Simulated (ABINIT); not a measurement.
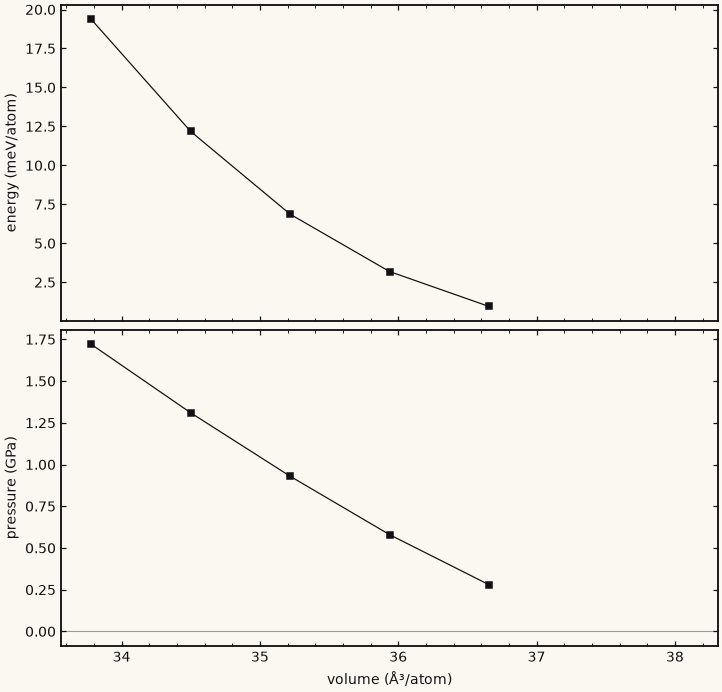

Plotted: energy and pressure against volume for KBr, space group Fm-3m (No. 225).

Structure:
```
Br K
1.0
     0.00000    3.30000    3.30000
     3.30000    0.00000    3.30000
     3.30000    3.30000    0.00000
Br K
1 1
Direct
  0.50000 0.50000 0.50000
  0.00000 0.00000 0.00000
```

Computed with ABINIT 10.8.3: plane-wave DFT, no spin polarisation; energies at scaled volumes of the given cell, shape and fractions fixed, counted from the fit's minimum, third-order Birch-Murnaghan fit. Level: PBE with D3.

| setting | value |
| --- | --- |
| k mesh | 7×7×7 |
| occupations | Fermi–Dirac |
| smearing width | 0.05 eV |
| potentials | JTH PAW PBE v2.0 |
| wave cutoff | 435.4 eV |
| program settings | ecut fine grid 870.764 eV |

The points at volume 37.37 Å³/atom and 38.09 Å³/atom are left out of the plot. What values does the calculation give there?

```tsv
volume (Å³/atom)	energy (meV/atom)	pressure (GPa)
37.37	0.06	0.00
38.09	0.28	-0.25
```

Limits of the calculation: pressures at fixed basis lie under the slope of the energies.

Cost: the PBE+D3 equation of state behind this (2 atoms in its input) took 82 s of wall time on one thread of Arm Neoverse V1. Launch command: `abinit run.abi > log 2>&1`. The host was shared, so the time is rough.
